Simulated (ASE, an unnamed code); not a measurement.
## Molecular dynamics of CdH8C4O6 (P2_1/c) (152 atoms)

How do the atoms of CdH8C4O6 (P2_1/c) (152 atoms) move, and what local order do they keep?

Main program and level: unnamed code; Kohn-Sham DFT, revPBE+D3(BJ), PAW (set soft_2), plane waves.

### Step 1. The starting structure

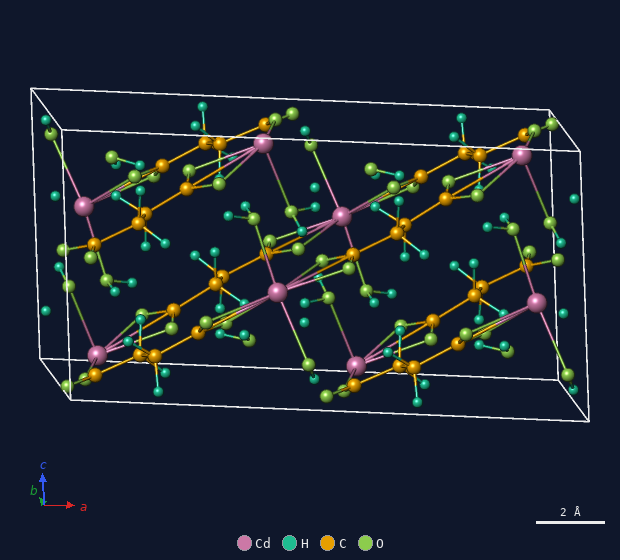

The starting structure, seen slightly off an axis (cadmium pink, hydrogen teal, carbon orange, oxygen green). Bonds to atoms that aren't drawn are left out.

The cell holds 152 atoms: 8 Cd, 64 H, 32 C and 48 O. Its edges and angles: a = 15.426 Å, b = 12.231 Å, c = 8.056 Å, α = 90.0°, β = 94.7°, γ = 90.0°. It derives from CdH8C4O6 (P2_1/c), repeated 2×1×1. CdH8C4O6, space group P2_1/c, structure from the Crystallography Open Database, 2 x 1 x 1 conventional cells; every coordinate displaced by a Gaussian of 0.01 Å; bonds to H set to neutron lengths (C-H 1.089, N-H 1.015, O-H 0.983, B-H 1.19 Å) where the listed ones are shorter.

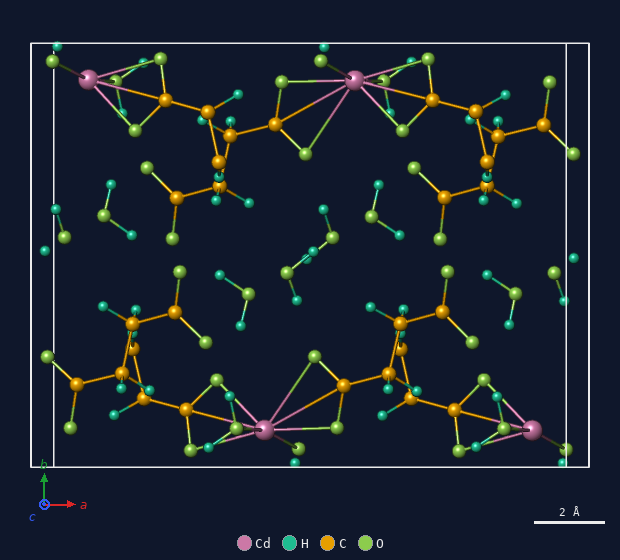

A slice 6 Å thick through the middle of the cell. Bonds to atoms that aren't drawn are left out.

What the set-up can't give: Sampling is at Γ alone, for a cell whose shortest periodic width is 8 Å.

### Step 2. Single point at the start

The forces at the start show how far the geometry lies from a minimum of this functional.

Contents of input.yaml:

```yaml
crystal:
  lattice:
    - [15.426, 0.0, 0.0]
    - [0.0, 12.231, 0.0]
    - [-0.6615, 0.0, 8.0288]
  atoms:
    - { symbol: Cd, position: [0.08813, 0.58804, 0.08137] }
    - { symbol: Cd, position: [0.41181, 0.0875, 0.41689] }
    - { symbol: Cd, position: [0.41215, 0.41221, 0.91874] }
    - { symbol: Cd, position: [0.08999, 0.91329, 0.58267] }
    [... 142 atom lines left out ...]
    - { symbol: O, position: [0.96372, 0.45809, 0.66147] }
    - { symbol: O, position: [0.53508, 0.95774, 0.83897] }
    - { symbol: O, position: [0.62874, 0.59037, 0.81404] }
    - { symbol: O, position: [0.87081, 0.09108, 0.6879] }
    - { symbol: O, position: [0.87087, 0.40878, 0.18589] }
    - { symbol: O, position: [0.63007, 0.90957, 0.31445] }
kpoints:
  mp_grid: { grid: [1, 1, 1] }
hamiltonian:
  xc: revpbe
  dispersion: d3bj
scf:
  occupations: { method: gaussian, width: 0.025 }
output:
  forces: true
  stress: true
```

Command:

```
$ dft run input.yaml --threads 4 --pin off --max-ram 8192MiB --backend cpu --events-out ev --progress --plain --runs-dir out
```

Wall time 11 s (4 threads of Intel Xeon 6975P-C (Granite Rapids), shared host); peak memory 2.3 GiB; 37 s of CPU time.

Read from the output:

| Property | Result |
| --- | --- |
| free energy | -102488.3617 eV |
| free energy per atom | -674.2655 eV/atom |
| SCF cycles | 10 |
| pressure | 5.412 GPa |
| r.m.s. force component | 0.7294 eV/Å |
| longest force | 4.387 eV/Å |
| Fermi energy | 3.839 eV |

The r.m.s. force component of 0.73 eV/Å and the pressure of 5.4 GPa set the starting point.

Length of the force by element:

| element | coordination | atoms | mean length of the force (eV/Å) | spread | least | most |
| --- | --- | --- | --- | --- | --- | --- |
| C | all | 32 | 1.43 | 0.579 | 0.509 | 3.42 |
| Cd | all | 8 | 0.265 | 0.138 | 0.0271 | 0.481 |
| H | all | 64 | 0.665 | 0.290 | 0.119 | 1.77 |
| O | all | 48 | 1.42 | 0.857 | 0.274 | 4.39 |

### Step 3. Dynamics started at 900 K

Without a thermostat the total energy must stay constant, which tests forces and time step. The time step is 0.5 fs, short enough for the stretching of bonds to hydrogen.

input.yaml, as its differences from that of step 2:

```diff
@@ -17 +17,8 @@
   stress: true
+md:
+  timestep: 0.5
+  n_steps: 212
+  ensemble: nve
+  temperature: 900
+  initial_velocities: maxwell_boltzmann
+  seed: 7139
```

It took 27 min on 4 threads; peak memory 2.5 GiB.

The program notes that the SCF threshold is loose for the stress and it switched symmetry off.

The trajectory, sampled:

| time (fs) | T (K) | potential (meV/atom) | conserved (meV/atom) |
| --- | --- | --- | --- |
| 0.0 | 900 | 0.0 | 0.00 |
| 7.0 | 534 | 47.3 | 0.28 |
| 14.0 | 553 | 44.8 | 0.20 |
| 21.0 | 552 | 44.9 | 0.19 |
| 28.5 | 567 | 43.0 | 0.21 |
| 35.5 | 514 | 49.7 | 0.23 |
| 42.5 | 476 | 54.7 | 0.21 |
| 49.5 | 474 | 54.9 | 0.20 |
| 56.5 | 525 | 48.3 | 0.14 |
| 63.5 | 474 | 54.9 | 0.25 |
| 70.5 | 473 | 55.0 | 0.19 |
| 77.5 | 475 | 54.7 | 0.16 |
| 85.0 | 490 | 52.9 | 0.22 |
| 92.0 | 504 | 51.0 | 0.19 |
| 99.0 | 453 | 57.6 | 0.22 |
| 106.0 | 512 | 50.0 | 0.19 |

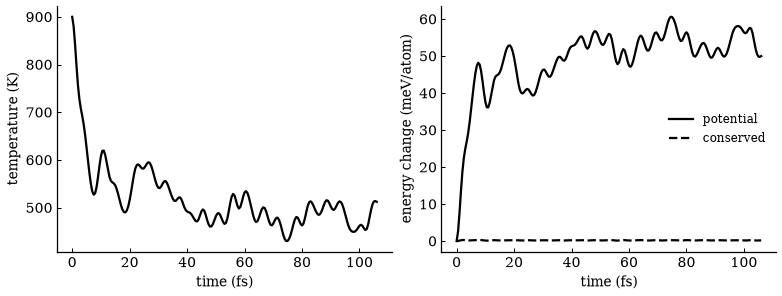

Temperature and energies against time.

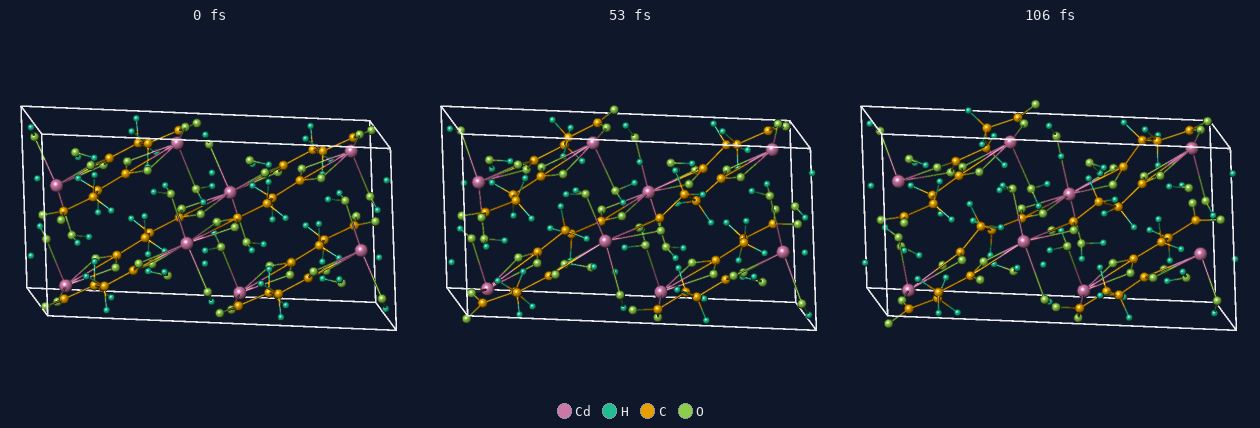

3 frames of the run. Bonds to atoms that aren't drawn are left out.

Mean square displacement from the first frame to the last: Cd 0.064 Å², H 0.46 Å², C 0.17 Å², O 0.21 Å².

Table of mean square displacement by time lag:

| time lag (fs) | C (Å²) | Cd (Å²) | H (Å²) | O (Å²) |
| --- | --- | --- | --- | --- |
| 0.5 | 3.4e-5 | 3.2e-6 | 2.9e-4 | 2.1e-5 |
| 7.0 | 0.00568 | 5.9e-4 | 0.0374 | 0.00376 |
| 13.5 | 0.0153 | 0.00206 | 0.0865 | 0.0121 |
| 20.0 | 0.0225 | 0.00427 | 0.113 | 0.0230 |
| 26.5 | 0.0291 | 0.00725 | 0.139 | 0.0359 |
| 33.0 | 0.0377 | 0.0109 | 0.164 | 0.0501 |
| 39.5 | 0.0472 | 0.0151 | 0.180 | 0.0649 |
| 46.0 | 0.0571 | 0.0199 | 0.189 | 0.0801 |
| 53.0 | 0.0684 | 0.0256 | 0.211 | 0.0967 |

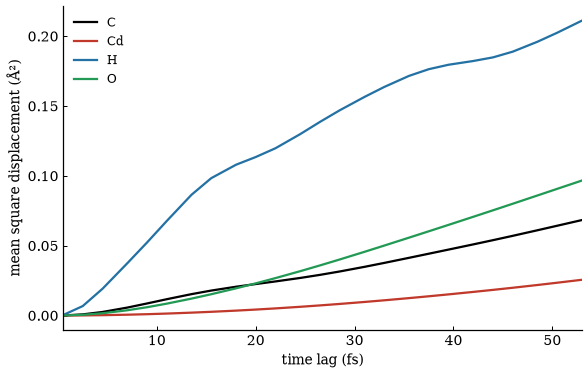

Mean square displacement against time lag.

The drift taken off is the plain mean over atoms, not the centre of mass, so with hydrogen in the cell the heavy atoms' values at short lags are too large.

Over the second half of 106 fs the temperature averages 485 K with swings of 25 K r.m.s. The conserved energy stays within 0.29 meV/atom. From first frame to last H has the largest mean square displacement, 0.46 Å² at the end; the farthest move is 1.40 Å. The mean temperature of 485 K lies well off the 900 K of the input: without a thermostat, part of the starting kinetic energy flows into potential energy (about half from a start near a minimum). The run spans 0.11 ps, too short for its means to be equilibrium values.

### Step 4. Local order late in the run

The g(r) is a mean over the second half.

Density 2.32 g/cm³, 9.966 Å³ an atom.

Mean of 15 frames. g(r), total and by pair (bins of 0.2 Å):

| r (Å) | total | H-H | H-O | H-C | H-Cd | O-O | O-C |
| --- | --- | --- | --- | --- | --- | --- | --- |
| 0.90 | 1.16 | 0.00 | 4.34 | 0.00 | 0.00 | 0.00 | 0.00 |
| 1.10 | 1.92 | 0.00 | 2.08 | 7.68 | 0.00 | 0.00 | 0.02 |
| 1.30 | 1.03 | 0.03 | 0.00 | 0.09 | 0.00 | 0.00 | 7.63 |
| 1.50 | 0.81 | 1.44 | 0.20 | 0.00 | 0.00 | 0.00 | 0.03 |
| 1.70 | 0.49 | 1.62 | 0.63 | 0.00 | 0.00 | 0.00 | 0.00 |
| 1.90 | 0.24 | 0.51 | 0.42 | 0.19 | 0.00 | 0.00 | 0.00 |
| 2.10 | 0.72 | 0.45 | 0.31 | 2.71 | 0.00 | 0.48 | 0.00 |
| 2.30 | 0.95 | 1.02 | 0.40 | 1.30 | 0.00 | 1.21 | 0.86 |
| 2.50 | 1.11 | 1.34 | 1.14 | 0.55 | 0.16 | 0.22 | 1.31 |
| 2.70 | 1.08 | 1.22 | 1.26 | 1.19 | 0.97 | 1.00 | 0.29 |
| 2.90 | 1.11 | 1.08 | 1.43 | 1.25 | 1.81 | 1.26 | 0.33 |
| 3.10 | 0.89 | 1.10 | 1.31 | 0.72 | 1.44 | 1.09 | 0.31 |
| 3.30 | 0.89 | 0.85 | 1.25 | 0.71 | 0.82 | 1.31 | 0.72 |
| 3.50 | 0.92 | 0.74 | 0.91 | 0.81 | 1.13 | 1.50 | 1.09 |
| 3.70 | 1.02 | 0.82 | 1.07 | 0.94 | 1.19 | 1.10 | 1.44 |
| 3.90 | 1.06 | 0.83 | 1.12 | 1.15 | 1.03 | 0.82 | 1.21 |
| 4.10 | 1.06 | 0.90 | 0.96 | 1.39 | 1.04 | 0.77 | 1.38 |
| 4.30 | 1.02 | 0.81 | 0.78 | 1.34 | 0.74 | 0.75 | 1.46 |
| 4.50 | 1.02 | 0.86 | 0.83 | 1.10 | 1.30 | 1.05 | 1.44 |
| 4.70 | 1.02 | 0.84 | 1.00 | 0.91 | 2.19 | 1.15 | 1.18 |
| 4.90 | 1.04 | 0.88 | 1.03 | 0.86 | 1.60 | 1.23 | 1.14 |
| 5.10 | 1.04 | 1.00 | 1.02 | 0.89 | 1.39 | 1.35 | 0.98 |
| 5.30 | 1.02 | 1.15 | 1.02 | 0.83 | 1.56 | 0.91 | 0.99 |
| 5.50 | 1.02 | 1.14 | 1.03 | 0.88 | 1.17 | 1.03 | 0.97 |
| 5.70 | 0.95 | 1.02 | 0.98 | 0.87 | 0.88 | 0.83 | 1.00 |
| 5.90 | 0.94 | 1.00 | 1.07 | 0.85 | 0.78 | 0.85 | 0.93 |
| 6.10 | 0.96 | 1.01 | 1.10 | 0.87 | 0.78 | 0.82 | 0.99 |
| 6.30 | 0.97 | 1.11 | 1.12 | 0.82 | 0.81 | 0.79 | 0.89 |

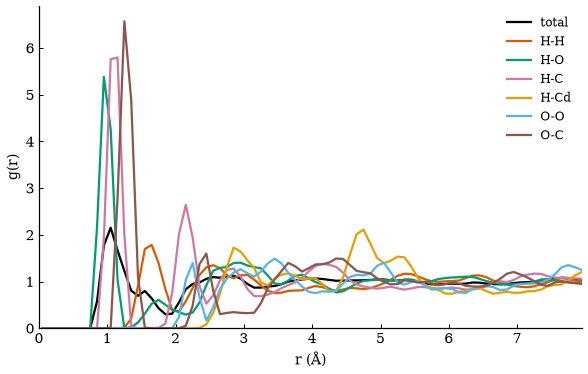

Pair distribution functions, lightly smoothed.

### Step 5. Single point at the last frame

The last frame is solved once more, with the analyses that the dynamics left out.

Contents of input.yaml:

```yaml
crystal:
  lattice:
    - [15.426, 0.0, 0.0]
    - [0.0, 12.231, 0.0]
    - [-0.6615, 0.0, 8.0288]
  atoms:
    - { symbol: Cd, position: [0.09617, 0.59174, 0.05656] }
    - { symbol: Cd, position: [0.40373, 0.0986, 0.42454] }
    - { symbol: Cd, position: [0.39256, 0.41029, 0.92334] }
    - { symbol: Cd, position: [0.09462, 0.89133, 0.60937] }
    [... 142 atom lines left out ...]
    - { symbol: O, position: [0.95, 0.45489, 0.63714] }
    - { symbol: O, position: [0.55417, 0.91934, 0.8903] }
    - { symbol: O, position: [0.6287, 0.6057, 0.79795] }
    - { symbol: O, position: [0.88212, 0.09159, 0.7589] }
    - { symbol: O, position: [0.88472, 0.40534, 0.21705] }
    - { symbol: O, position: [0.61636, 0.93183, 0.30267] }
kpoints:
  mp_grid: { grid: [1, 1, 1] }
hamiltonian:
  xc: revpbe
  dispersion: d3bj
scf:
  occupations: { method: gaussian, width: 0.025 }
output:
  forces: true
  stress: true
  populations: true
  dos:
    method: { smearing: { sigma: 0.08 } }
    de: 0.1
    projected: { site_lists: { C: [C], Cd: [Cd], H: [H], O: [O] } }
  eigenvalues: true
  write_density: true
  write_potential: true
  volumetric_format: npy
```

The job ended after 25 s (4 threads; peak memory 2.4 GiB).

Numbers from this run:

```yaml
free_energy: -102480.7632 eV
free_energy_per_atom: -674.2155 eV/atom
scf_cycles: 10
pressure: 0.8521 GPa
r_m_s_force_component: 1.068 eV/Å
longest_force: 4.841 eV/Å
fermi_energy: 3.741 eV
spacing_of_highest_filled_and_lowest_empty_level: 3.335 eV
spilling_of_the_projection: 0.009773
```

Length of the force by element:

| element | coordination | atoms | mean length of the force (eV/Å) | spread | least | most |
| --- | --- | --- | --- | --- | --- | --- |
| C | all | 32 | 2.46 | 0.874 | 1.05 | 4.84 |
| Cd | all | 8 | 1.29 | 0.382 | 0.780 | 1.98 |
| H | all | 64 | 1.09 | 0.632 | 0.222 | 3.64 |
| O | all | 48 | 1.73 | 0.949 | 0.174 | 4.75 |

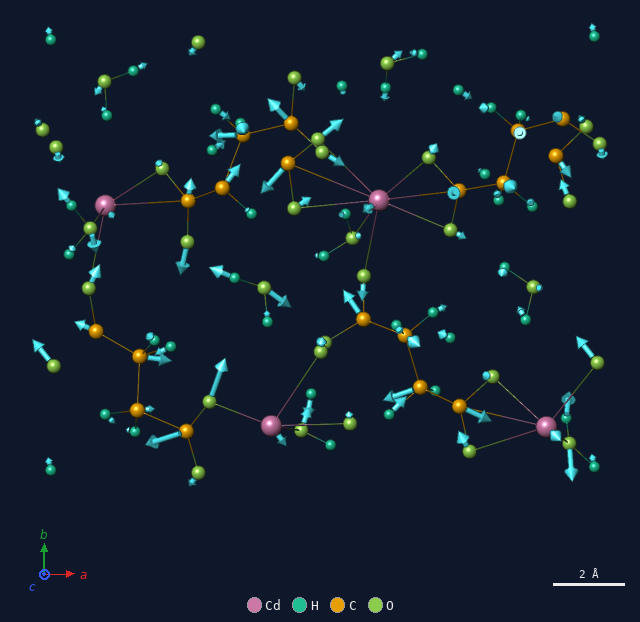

Forces as arrows; the longest in the cell is 4.84 eV/Å. Drawn is a slice 4 Å thick, seen along the normal of the ab plane. Bonds to atoms that aren't drawn are left out.

Löwdin charges by element (they lack the spilled electrons, 0.041 e an atom on average):

| element | coordination | atoms | mean charge (e) | spread | least | most |
| --- | --- | --- | --- | --- | --- | --- |
| C | all | 32 | 0.128 | 0.442 | -0.339 | 0.589 |
| Cd | all | 8 | 1.47 | 0.0067 | 1.46 | 1.48 |
| H | all | 64 | 0.303 | 0.095 | 0.172 | 0.434 |
| O | all | 48 | -0.604 | 0.0961 | -0.741 | -0.450 |

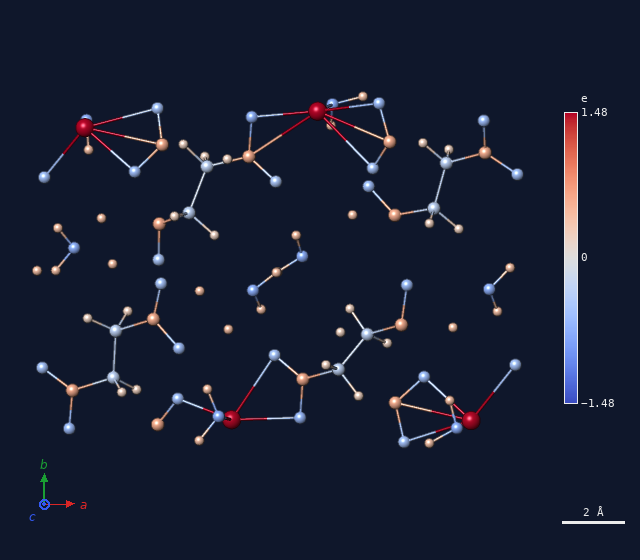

Atoms coloured by Löwdin charge. Drawn is a slice 4 Å thick, seen along the normal of the ab plane. Bonds to atoms that aren't drawn are left out.

Density of states as counts of states in windows of 1 eV (from the Fermi level), total and the larger projections:

| from (eV) | to (eV) | total | O p | C p | Cd d | H s |
| --- | --- | --- | --- | --- | --- | --- |
| -14 | -13 | 11.9 | 0.6 | 4.3 | 0.0 | 1.5 |
| -13 | -12 | 4.1 | 0.3 | 1.4 | 0.0 | 0.6 |
| -12 | -11 | 0.0 | 0.0 | 0.0 | 0.0 | 0.0 |
| -11 | -10 | 16.0 | 8.9 | 0.9 | 1.1 | 3.0 |
| -10 | -9 | 42.7 | 17.7 | 5.8 | 6.6 | 6.0 |
| -9 | -8 | 87.8 | 17.7 | 9.9 | 51.3 | 4.6 |
| -8 | -7 | 56.9 | 20.9 | 16.2 | 11.4 | 3.3 |
| -7 | -6 | 49.8 | 25.1 | 12.1 | 5.3 | 2.5 |
| -6 | -5 | 42.0 | 22.4 | 10.6 | 1.5 | 4.3 |
| -5 | -4 | 39.8 | 21.4 | 10.1 | 0.5 | 5.4 |
| -4 | -3 | 58.3 | 49.0 | 4.7 | 0.8 | 1.8 |
| -3 | -2 | 50.4 | 44.3 | 3.0 | 1.0 | 0.7 |
| -2 | -1 | 4.3 | 3.8 | 0.3 | 0.0 | 0.0 |
| -1 | 1 | 0.0 | 0.0 | 0.0 | 0.0 | 0.0 |
| 1 | 2 | 3.2 | 0.7 | 0.7 | 0.0 | 0.4 |
| 2 | 3 | 24.0 | 6.2 | 7.0 | 0.0 | 2.3 |
| 3 | 4 | 20.6 | 6.4 | 8.2 | 0.0 | 1.8 |
| 4 | 5 | 14.1 | 1.3 | 1.5 | 0.0 | 5.0 |

The curve was stored every 0.100 eV, coarse against its broadening of 0.08 eV, so these counts are rough.

Between -26 and -14 eV lie 112 more states.

The stored curve holds about 576 of the 640 electrons; the rest, give or take the few that broadening carries across the Fermi level, lie in deeper levels below its range.

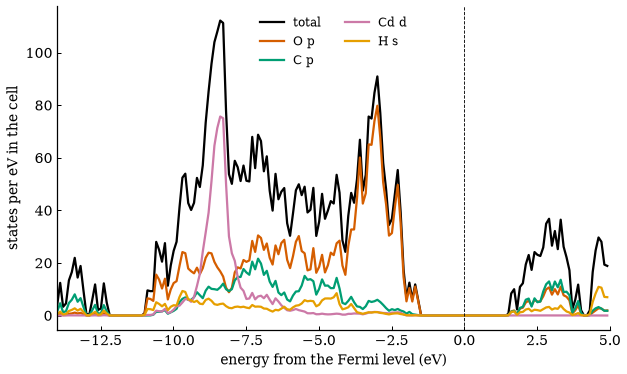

Total and projected density of states, with the broadening of the input.

The levels nearest the highest filled one (over half full), pooled over k-points and spins:

| level less the highest filled one (eV) | occupation |
| --- | --- |
| -0.604 | 2 |
| -0.550 | 2 |
| -0.530 | 2 |
| -0.428 | 2 |
| -0.217 | 2 |
| 0 | 2 |
| 3.33 | 0 |
| 3.61 | 0 |
| 3.77 | 0 |
| 3.85 | 0 |
| 3.94 | 0 |
| 4.07 | 0 |

Mean Löwdin charges: C +0.13, Cd +1.47, H +0.30, O -0.60 e (they miss 0.98 % of the electrons, so they add up to more than the cell's charge).

### Step 6. What came out

```yaml
mean_temperature_second_half: 485 K
temperature_swing_second_half: 25.02 K
mean_pressure_second_half: 0.7896 GPa
slope_of_the_conserved_energy_against_time_by_least_squares: 0.0221 meV/atom/ps
free_energy_per_atom: -674.2155 eV/atom
density: 2.32 g/cm³
pressure: 0.8521 GPa
r_m_s_force_component: 1.068 eV/Å
spacing_of_highest_filled_and_lowest_empty_level: 3.335 eV
wall_time_of_the_3_dft_runs: 28 min
```

In words: Over the second half of 106 fs the temperature averages 485 K with swings of 25 K r.m.s. The conserved energy stays within 0.29 meV/atom. The mean temperature of 485 K lies well off the 900 K of the input: without a thermostat, part of the starting kinetic energy flows into potential energy (about half from a start near a minimum). The run spans 0.11 ps, too short for its means to be equilibrium values. The highest filled and lowest empty levels differ by 3.33 eV at Γ alone; the mesh holds the band edges only if they fold onto it, so the gap at this level can be narrower or closed, while semilocal functionals tend to narrow gaps against experiment.

Caveats: The pressure of a single frame lacks the kinetic term, about 0.67 GPa here.

[Logs are printed without paths, hosts, clocks, repeated set-up lines and the standing remarks that a program may print on its own settings, such as how far it seeks lower states.]

[Hosts, paths, dates, database ids (printed as entryN), source tags and the programs' standing remarks are cut or masked in the printed files.]
